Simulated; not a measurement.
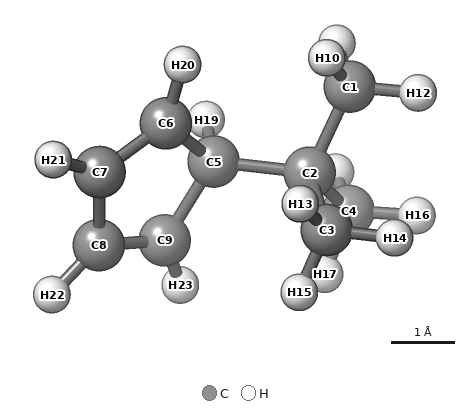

The structure (ball-and-stick view, seen at a tilt; atoms are numbered from 1 in the order of the input). Bond lengths as drawn: C–C 1.34 to 1.55 Å and C–H 1.08 to 1.10 Å.

## C₉H₁₄: single-point calculation

System: C₉H₁₄.
Method: RHF-MP2, frozen core/def2-QZVPP.

The geometry comes from this level: PBE0-D4/def2-TZVP.

### The input
```yaml
crystal:
  periodic: [false, false, false]
  atoms:
    - {symbol: C, position_ang: [-0.261561, -0.835999, -1.911026]}
    - {symbol: C, position_ang: [-0.245565, -0.738691, -0.388039]}
    - {symbol: C, position_ang: [1.061807, -1.315000, 0.146613]}
    - {symbol: C, position_ang: [-1.420805, -1.540358, 0.164546]}
    - {symbol: C, position_ang: [-0.393570, 0.744970, 0.032785]}
    - {symbol: C, position_ang: [0.676100, 1.678222, -0.448040]}
    - {symbol: C, position_ang: [1.161928, 2.380447, 0.585652]}
    - {symbol: C, position_ang: [0.478943, 1.965934, 1.807043]}
    - {symbol: C, position_ang: [-0.417035, 1.014720, 1.506909]}
    - {symbol: H, position_ang: [0.593455, -0.324737, -2.358002]}
    - {symbol: H, position_ang: [-1.174399, -0.399610, -2.326946]}
    - {symbol: H, position_ang: [-0.219751, -1.882917, -2.223553]}
    - {symbol: H, position_ang: [1.922722, -0.766217, -0.241289]}
    - {symbol: H, position_ang: [1.164878, -2.362230, -0.150676]}
    - {symbol: H, position_ang: [1.097273, -1.267154, 1.237148]}
    - {symbol: H, position_ang: [-1.364216, -2.577865, -0.175801]}
    - {symbol: H, position_ang: [-1.424788, -1.551933, 1.256369]}
    - {symbol: H, position_ang: [-2.376080, -1.129292, -0.174826]}
    - {symbol: H, position_ang: [-1.353348, 1.093664, -0.385522]}
    - {symbol: H, position_ang: [0.977950, 1.772345, -1.481761]}
    - {symbol: H, position_ang: [1.929384, 3.142347, 0.535908]}
    - {symbol: H, position_ang: [0.668767, 2.377286, 2.790258]}
    - {symbol: H, position_ang: [-1.082089, 0.522036, 2.202261]}
basis:
  gaussian: {orbitals: "def2-QZVPP.json"}
correlation: {method: mp2}
```

Machine: 4 CPU threads and a GPU, shared host.

Command:
```bash
dft run in.yaml --threads 4 --pin off --events-out ev --progress --plain --max-ram 66560MiB --backend cuda --devices 0, --max-vram 37GiB
```

### What the program printed
```
Functional definition: HF
  name "HF"
  cite "Fock, Z. Phys. 61, 126 (1930) doi:10.1007/BF01340294"
  parent pbe
  exchange = exact_x
  correlation = 0
5540 factors; integrals over basis functions are off by at most 9.3e-4 eV
mean field evaluation 1: about -9489.6667 eV, gradient 5.6e1 eV
mean field evaluation 2: about -9489.9442 eV, gradient 5.5e1 eV
mean field evaluation 4: about -9498.4696 eV, gradient 6.9e0 eV
mean field evaluation 8: about -9498.6241 eV, gradient 4.9e-1 eV
mean field -9498.62523603 eV, -349.0680390248 hartree, gradient 9.7e-6 eV, S^2 0.000000; 0 other end points of the search recorded, 0 dependent functions left out; unrestricted orbitals would lower it
mean field evaluation 16: about -9498.6928 eV, gradient 3.7e-2 eV
9 core orbitals not correlated: weight in the atoms' cores, before any rotation towards them, 1.000 or more for the frozen orbitals, at most 0.000 for the correlated occupied ones
reference -9498.62523603 eV, -349.0680390248 hartree; 25, 25 occupied and 899, 899 virtual orbitals, 5540 factors
second order -43.75281848 eV of doubles, -0.00000000 eV of singles
Total energy: -9542.37805452 eV, -350.6759254473 hartree
```

### Key numbers

```tsv
quantity	value
outcome	converged
total energy	−9542.3781 eV
mean-field energy	−9498.6252 eV
SCF solution under orbital rotations	stable within restricted orbitals
wall time	23 s (CPU time 18 s)
peak memory	1.7 GiB
```

Hardware used: one NVIDIA H100 GPU, with 4 threads of AMD EPYC 7R13. The machine and GPU were shared, and the program was a development build.
